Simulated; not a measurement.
# Single-point calculation, with input and output: Ta2Be

System: Ta2Be (slab, 18 atoms in the cell).
Method: DFT, PBE, plane waves, PAW, no spin polarisation.

The structure derives from a Materials Project entry. Figures and captions count atoms from 1; the log counts them from 0 in places.

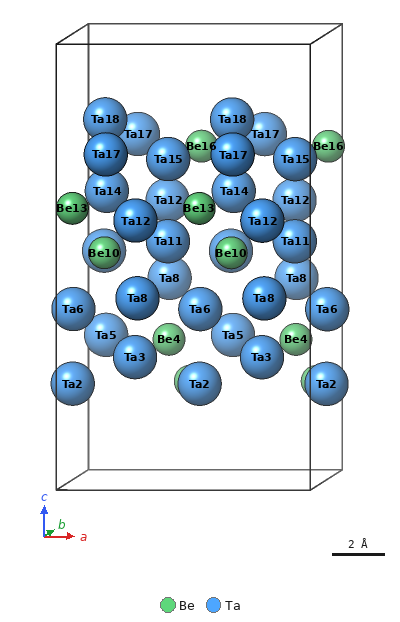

**Figure 1.** The input geometry (spheres-only view of the 2 × 1 repeat of the cell, with the vacuum cut short, seen slightly off an axis; atoms are numbered from 1 in the order of the input).

### Input
```yaml
crystal:
  lattice:
    - [4.9220028447, 0.0, 0.0]
    - [1.2254276139, 4.7670157505, 0.0]
    - [0.0, 0.0, 26.0870208691]
  atoms:
    - { symbol: Be, position: [0.8341695912, 0.8713276057, 0.2956305753] }
    - { symbol: Ta, position: [0.0442596705, 0.3352944078, 0.308246078] }
    - { symbol: Ta, position: [0.5576394398, 0.2477493263, 0.3510130079] }
    - { symbol: Be, position: [0.7109026013, 0.6990310063, 0.3639759169] }
    - { symbol: Ta, position: [0.1811649202, 0.8332819791, 0.3664697206] }
    - { symbol: Ta, position: [0.0454718858, 0.352449019, 0.4202461495] }
    - { symbol: Be, position: [0.5040466916, 0.5140930049, 0.4332723556] }
    - { symbol: Ta, position: [0.6455815299, 0.9760293135, 0.4481140743] }
    - { symbol: Ta, position: [0.1619339032, 0.8458474312, 0.4930903939] }
    - { symbol: Be, position: [0.300377171, 0.309133256, 0.5064939304] }
    - { symbol: Ta, position: [0.7649505383, 0.4509340305, 0.5195290493] }
    - { symbol: Ta, position: [0.6313386118, 0.9693970679, 0.5655364417] }
    - { symbol: Be, position: [0.0987965584, 0.1092049849, 0.5795752507] }
    - { symbol: Ta, position: [0.2535395586, 0.5696189292, 0.5918039331] }
    - { symbol: Ta, position: [0.7704456275, 0.4382539592, 0.6438104918] }
    - { symbol: Be, position: [0.9133316256, 0.9131818968, 0.6486477938] }
    - { symbol: Ta, position: [0.3798007173, 0.0386663033, 0.6630633831] }
    - { symbol: Ta, position: [0.2418608137, 0.566117934, 0.6996433843] }
basis:
  ecutwfc: 420
kpoints:
  mp_grid: { grid: [7, 7, 1] }
hamiltonian:
  xc: pbe
scf:
  occupations: { method: gaussian, width: 0.1 }
  algorithm: density_mixing
output:
  forces: true
  eigenvalues: true
efield:
  axis: 3
  dipole_correction: true
  ramp_width: 0.04
```

Launch command:
```bash
dft run input.yaml --threads 4 --pin off --max-ram 10240MiB --backend cpu --events-out ev --progress --plain --runs-dir out
```

### Output
```
Engine: dft, x86_64-unknown-linux-gnu
Pseudopotentials: kind: paw
Pseudopotential: Be, paw, valence charge 2, recommended cutoff 420 eV (normal), Be.paw
Pseudopotential: Ta, paw, valence charge 13, recommended cutoff 420 eV (normal), Ta.paw
Functional definition: PBE
  parameter kappa = 0.804
  parameter beta = 0.06672455060314922
  exchange = pbe_x(kappa = kappa, mu = beta*pi^2/3)
  correlation = pbe_c(beta = beta)
Crystal: 18 atoms, lattice volume = 612.087 Å³
Basis set: ecut = 420 eV, 11917 PW (Γ), exchange–correlation on 72×72×360 points (8 copies of the dense FFT grid, shifted against one another)
Bands: 102, of which v1, the nominal top of the filled ones, is band 84 counted from 1 (83 counted from 0)
Symmetry: 1 space group operations
Space group: P1 (ITA 1), of the structure as read, at distance tolerance 8.5e-5 Å
k-points: 25 of 49 (time reversal used)
Non-local potential: Be, projectors of the file, l = 0: 2, l = 1: 2, l = 2: 1
Non-local potential: Ta, projectors of the file, l = 0: 3, l = 1: 2, l = 2: 2, l = 3: 1
PAW form: soft (Blöchl's): semilocal exchange-correlation on the pseudo side does not see the compensation charge
PAW one-centre angular grid: Be, 110 points (default); XC on 64 Gauss nodes
PAW one-centre angular grid: Ta, 590 points (default); XC on 64 Gauss nodes
Initial density: superposition of atomic densities (neutral atoms: chi_scale 0, normalization atom), corrected by the library's trained network
Initial wavefunctions: pseudopotential atomic-orbital guess
Functional: x = pbe(κ = 0.804, μ = 0.2195149727645171), c = pbe(β = 0.06672455060314922)
SCF iter   1: F=—  HF=-119737.449779 eV  |F-HF|=—  |Δ(HF+E_count)|=         —  Δρ=5.32e-3  dr2=2.05e0  ethr=1.77e-3  p=0.045 e·Å  D=1.34e-2 V/Å  ΔV_dip=-0.35 eV  dr2_dipole=6.03e-1  V_vac-E_F(+/−)=3.76/4.11 eV  ⟨swp⟩=11.1  Hψ=13808  notcnv=0
efield: sawtooth ramp at fractional position 0.9776 (placed from the atoms, in the widest stretch of the axis that holds none; the zero of the levels goes with the place), width 0.0400; the density the first Hamiltonian is built on has a dipole p = 0.045 e·Å; the dipole correction subtracts the counter field D = 1.34e-2 V/Å, which shifts the + side's vacuum level by -0.35 eV against the − side's; the planar-averaged density in the ramp window peaks in size at 4.9e-5 e/Å³
preconditioner: auto → LDOS  [metal: Δε(μ)=0.002 eV  Ē_g=3.765 eV  σ=0.100 eV  W_gap=0.01  n_scr=114 (ndim 8)  ℏωp=12.7 eV  f_vac=0.482  D(μ)=11.39/eV (n_scr^D=72)  β→1.0]
SCF iter   2: F=—  HF=-119737.390940 eV  |F-HF|=—  |Δ(HF+E_count)|=   5.88e-2  Δρ=2.38e-3  dr2=2.16e-1  ethr=1.22e-3  p=0.068 e·Å  D=2.00e-2 V/Å  ΔV_dip=-0.52 eV  dr2_dipole=2.95e-2  V_vac-E_F(+/−)=3.34/3.86 eV  ⟨swp⟩=2.0  Hψ=3079  notcnv=0  defer=185
SCF iter   3: F=—  HF=-119737.382879 eV  |F-HF|=—  |Δ(HF+E_count)|=   8.06e-3  Δρ=5.90e-4  dr2=9.27e-3  ethr=1.29e-4  p=0.067 e·Å  D=1.97e-2 V/Å  ΔV_dip=-0.51 eV  dr2_dipole=3.52e-4  V_vac-E_F(+/−)=3.38/3.90 eV  ⟨swp⟩=2.0  Hψ=3028  notcnv=0  defer=216
SCF iter   4: F=—  HF=-119737.382519 eV  |F-HF|=—  |Δ(HF+E_count)|=   3.60e-4  Δρ=1.67e-4  dr2=3.88e-4  ethr=5.52e-6  p=0.067 e·Å  D=1.99e-2 V/Å  ΔV_dip=-0.52 eV  dr2_dipole=6.50e-7  V_vac-E_F(+/−)=3.36/3.88 eV  ⟨swp⟩=2.1  Hψ=3331  notcnv=0  defer=216
SCF iter   5: F=—  HF=-119737.382559 eV  |F-HF|=—  |Δ(HF+E_count)|=   4.08e-5  Δρ=5.53e-5  dr2=5.64e-5  ethr=2.31e-7  p=0.067 e·Å  D=1.99e-2 V/Å  ΔV_dip=-0.52 eV  dr2_dipole=1.97e-6  V_vac-E_F(+/−)=3.35/3.87 eV  ⟨swp⟩=3.1  Hψ=3979  notcnv=0  defer=216
SCF iter   6: F=—  HF=-119737.382834 eV  |F-HF|=—  |Δ(HF+E_count)|=   2.75e-4  Δρ=1.77e-5  dr2=5.35e-6  ethr=3.36e-8  p=0.067 e·Å  D=2.00e-2 V/Å  ΔV_dip=-0.52 eV  dr2_dipole=2.96e-7  V_vac-E_F(+/−)=3.34/3.87 eV  ⟨swp⟩=2.0  Hψ=3459  notcnv=0  defer=119
SCF iter   7: F=—  HF=-119737.382836 eV  |F-HF|=—  |Δ(HF+E_count)|=   1.98e-6  Δρ=5.96e-6  dr2=5.29e-7  ethr=3.19e-9  p=0.067 e·Å  D=1.99e-2 V/Å  ΔV_dip=-0.52 eV  dr2_dipole=4.17e-9  V_vac-E_F(+/−)=3.34/3.86 eV  ⟨swp⟩=2.5  Hψ=4142  notcnv=0  defer=119
SCF iter   8: F=-119737.382837 eV  HF=-119737.382837 eV  |F-HF|=3.24e-8  |Δ(HF+E_count)|=   2.30e-7  Δρ=2.08e-6  dr2=5.36e-8  ethr=5.95e-11  p=0.067 e·Å  D=1.99e-2 V/Å  ΔV_dip=-0.52 eV  dr2_dipole=7.42e-12  V_vac-E_F(+/−)=3.34/3.86 eV  ⟨swp⟩=16.8  Hψ=13595  notcnv=0
SCF 1 converged in 8 iterations: F = -119737.382837 eV  dr2 = 5.36e-8
  greatest PAW one-centre occupation: 1.000 electrons in one spin orbital (limit 2), on the Ta atom at site 17 (counted from 0), in its partial waves of l = 0
SCF converged after 8 iterations
Free energy (F): -119737.382837 eV
Harris-Foulkes:  -119737.382837 eV  (|F-HF|=3.24e-8)
Internal energy: -119737.324160 eV  (E = F + TS)
E sigma→0 (E₀):  -119737.353498 eV
Entropy (-TS):   -0.058677 eV (-3.260 meV/atom)
Fermi energy:    5.149075 eV
Dipole field:    D = 0.019934 V/Å  (p = 0.067430 e·Å, saw-weighted, corrected)
Work function:   Φ+ = 3.3425 eV   Φ− = 3.8625 eV
Levels:          The Fermi level and band energies are counted from a zero that moves with the ramp; work functions are not
--- Per-component energies (eV) ---
  E_band       = -3354.463304
  E_kinetic    = 4492.568413
  E_local      = -159483.317780  (includes V_loc(G=0)·N_el)
  E_nonlocal   = 203.639897
  E_hartree    = 77675.650336
  E_xc         = -2728.314790
  E_vxc        = -2557.241199  (∫ρ·V_xc dr)
  E_paw        = -101114.761152  (= ΣΔE_a)
  E_vpaw       = -1360.880028  (= ΣTr[D̂ρ^β])
  E_aug_tail   = 0.001731  (compensation charges beyond the density's cutoff)
  E_efield     = 0.000672  (sawtooth field / dipole correction)
  E_vefield    = -0.502846  (∫n·V_field dr)
  E_ewald      = 61217.208514
  E_smearing   = -0.058677  (= −TS)
  E_closure    = -0.000000  (closes the sum)
  Σ components = -119737.382837   (vs F -119737.382837, Δ=0.00e0)
--- Forces (eV/Å), atoms counted from 1 ---
  atom   1  Be    -0.00177260     0.00121134     0.00093622
  atom   2  Ta    -0.01419000    -0.01064958    -0.00453999
  atom   3  Ta     0.01093331    -0.00161765     0.00796637
  atom   4  Be    -0.00414179     0.00518301     0.00068429
  atom   5  Ta     0.00069027     0.00383785     0.00152363
  atom   6  Ta    -0.00001227    -0.00106008    -0.00207052
  atom   7  Be     0.00510791     0.00304659    -0.00651406
  atom   8  Ta     0.00654647    -0.00404514     0.00020495
  atom   9  Ta    -0.00472322     0.00081393    -0.00258778
  atom  10  Be    -0.00386503    -0.00248486     0.00554784
  atom  11  Ta     0.00198977     0.00289100     0.00114406
  atom  12  Ta     0.00193424     0.00234023    -0.00122512
  atom  13  Be     0.00101789    -0.00051706    -0.00258420
  atom  14  Ta    -0.00044641     0.00222536     0.00231251
  atom  15  Ta     0.00100710     0.00040910     0.00043768
  atom  16  Be     0.00057207    -0.00217897    -0.00015171
  atom  17  Ta    -0.00658746    -0.01072509     0.00119342
  atom  18  Ta     0.00598235     0.01126101    -0.00234811
  max |Σ_I F_I| component: 7.05e-5 eV/Å
--- Band table (eV; the first three rows and the last of 25) ---
  k-point 0: bands = ["-62.5417", "-62.4344", "-62.3523", "-62.2423", "-62.1949", "-62.1556", "-62.1357", "-62.0926", "-62.0697", "-61.9904", "-61.9849", "-61.9655", "-29.4018", "-29.3193", "-29.2512", "-29.2340", "-29.2135", "-29.0915", "-29.0408", "-29.0194", "-28.9542", "-28.9004", "-28.8769", "-28.8464", "-28.8332", "-28.8023", "-28.7595", "-28.7465", "-28.7164", "-28.6937", "-28.6739", "-28.6730", "-28.6312", "-28.5999", "-28.5765", "-28.5198", "-28.5143", "-28.4823", "-28.4516", "-28.4157", "-28.3965", "-28.3784", "-28.3316", "-28.3237", "-28.2360", "-28.1971", "-28.1855", "-28.1594", "-2.8724", "-2.0988", "-0.8883", "0.4059", "1.0764", "1.4738", "1.5175", "1.6046", "1.8760", "2.0878", "2.2953", "2.6045", "2.8379", "2.8750", "2.9410", "3.1573", "3.2003", "3.3239", "3.4054", "3.5168", "3.6007", "3.6195", "3.6884", "3.9867", "4.1094", "4.1360", "4.1989", "4.3015", "4.3885", "4.5381", "4.5906", "4.6204", "4.7831", "4.9063", "5.1222", "5.2054", "5.3621", "5.4247", "5.5878", "5.7249", "5.9507", "6.0690", "6.2294", "6.3870", "6.4632", "6.6167", "7.0103", "7.1104", "7.2112", "7.3383", "7.5034", "7.5269", "7.7225", "7.7788"]
  k-point 1: bands = ["-62.5405", "-62.4341", "-62.3523", "-62.2416", "-62.1960", "-62.1560", "-62.1356", "-62.0911", "-62.0702", "-61.9906", "-61.9866", "-61.9655", "-29.4161", "-29.2881", "-29.2622", "-29.2261", "-29.2193", "-29.0658", "-29.0368", "-29.0102", "-28.9483", "-28.9246", "-28.8927", "-28.8519", "-28.8283", "-28.7985", "-28.7606", "-28.7414", "-28.7137", "-28.7018", "-28.6697", "-28.6551", "-28.6330", "-28.5940", "-28.5665", "-28.5159", "-28.4965", "-28.4879", "-28.4556", "-28.4256", "-28.3984", "-28.3868", "-28.3579", "-28.3324", "-28.2330", "-28.2064", "-28.1881", "-28.1611", "-2.6932", "-1.9364", "-0.7531", "0.4584", "0.9902", "1.3064", "1.4907", "1.5778", "1.7061", "2.1044", "2.2675", "2.6150", "2.6917", "2.8388", "2.9758", "3.0591", "3.2596", "3.3661", "3.4709", "3.4932", "3.5705", "3.6667", "3.7855", "3.9815", "4.0609", "4.1059", "4.2045", "4.2658", "4.3157", "4.4664", "4.4829", "4.5541", "4.7578", "4.8611", "5.0300", "5.1225", "5.2890", "5.5082", "5.6896", "5.7637", "5.8984", "6.0862", "6.1583", "6.3475", "6.4455", "6.7562", "6.8626", "7.0230", "7.2443", "7.3057", "7.3779", "7.5715", "7.6043", "7.8100"]
  k-point 2: bands = ["-62.5379", "-62.4335", "-62.3521", "-62.2401", "-62.1987", "-62.1571", "-62.1352", "-62.0871", "-62.0717", "-61.9920", "-61.9895", "-61.9656", "-29.4274", "-29.2846", "-29.2552", "-29.2217", "-29.1992", "-29.0501", "-29.0027", "-28.9951", "-28.9606", "-28.9246", "-28.8919", "-28.8530", "-28.8272", "-28.8010", "-28.7729", "-28.7492", "-28.7071", "-28.6908", "-28.6656", "-28.6316", "-28.6167", "-28.5889", "-28.5529", "-28.5174", "-28.4982", "-28.4858", "-28.4699", "-28.4483", "-28.4178", "-28.4014", "-28.3860", "-28.3425", "-28.2405", "-28.2247", "-28.1905", "-28.1645", "-2.1781", "-1.4715", "-0.3738", "0.3611", "0.6659", "0.9092", "1.3505", "1.5347", "1.6565", "2.1101", "2.1350", "2.4078", "2.6023", "2.7328", "2.9371", "3.0688", "3.2440", "3.2815", "3.4471", "3.5008", "3.5442", "3.7294", "3.8275", "3.8670", "3.9948", "4.0412", "4.1285", "4.2100", "4.3054", "4.4104", "4.4764", "4.5366", "4.6406", "4.8516", "4.9290", "4.9947", "5.2648", "5.4430", "5.5401", "5.7966", "5.8668", "6.0014", "6.1476", "6.4175", "6.4661", "6.5794", "6.8053", "6.9862", "7.2016", "7.3289", "7.4154", "7.5004", "7.7845", "7.8467"]
  k-point 24: bands = ["-62.5383", "-62.4302", "-62.3521", "-62.2413", "-62.1964", "-62.1545", "-62.1354", "-62.0890", "-62.0635", "-62.0019", "-61.9870", "-61.9714", "-29.4494", "-29.3174", "-29.3037", "-29.1632", "-29.0982", "-29.0490", "-29.0360", "-28.9999", "-28.9572", "-28.9087", "-28.8719", "-28.8375", "-28.8239", "-28.7859", "-28.7694", "-28.7369", "-28.7051", "-28.6878", "-28.6695", "-28.6352", "-28.6064", "-28.5760", "-28.5377", "-28.5177", "-28.5034", "-28.4832", "-28.4595", "-28.4418", "-28.4270", "-28.4044", "-28.3769", "-28.3473", "-28.3109", "-28.2617", "-28.2122", "-28.1913", "-1.0394", "-0.6603", "-0.4453", "-0.0534", "0.3041", "0.7015", "1.0237", "1.2668", "1.4718", "1.8044", "2.0796", "2.2689", "2.6132", "2.8254", "2.9786", "3.0291", "3.2340", "3.3442", "3.3958", "3.4523", "3.4944", "3.6235", "3.6878", "3.7601", "3.8975", "4.1036", "4.1558", "4.2142", "4.2619", "4.3404", "4.4543", "4.5809", "4.6141", "4.7765", "4.8520", "4.9406", "5.1857", "5.3825", "5.5084", "5.6155", "5.7796", "5.9705", "6.0579", "6.2658", "6.5527", "6.7757", "6.9109", "7.0479", "7.2022", "7.2570", "7.4926", "7.5855", "7.7384", "7.9350"]
```

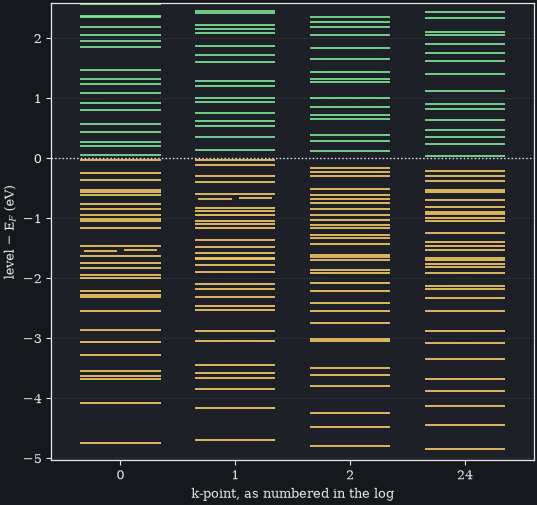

**Figure 2.** Kohn–Sham levels near the Fermi level (dotted) at the few k-points that the log prints; levels within 0.02 eV of each other stand side by side. The system is metallic on the full mesh.

### Results in brief

| quantity | value |
| --- | --- |
| outcome | converged |
| electrons treated | 168 |
| free energy | −119737.3828 eV |
| Fermi energy | 5.149 eV |
| gap on the k-point mesh | none (metallic) |
| largest force (length of the vector) | 0.018 eV/Å |
| hardware | 4 threads of Intel Xeon Gold (Sapphire Rapids), 16 GiB of memory available, shared host |
| wall time | 21 s (CPU time 83 s) |
| peak memory | 2.1 GiB |

Settings chosen away from the usual ones: scf.algorithm set to density_mixing. Spin–orbit coupling is left out, which matters for Ta.
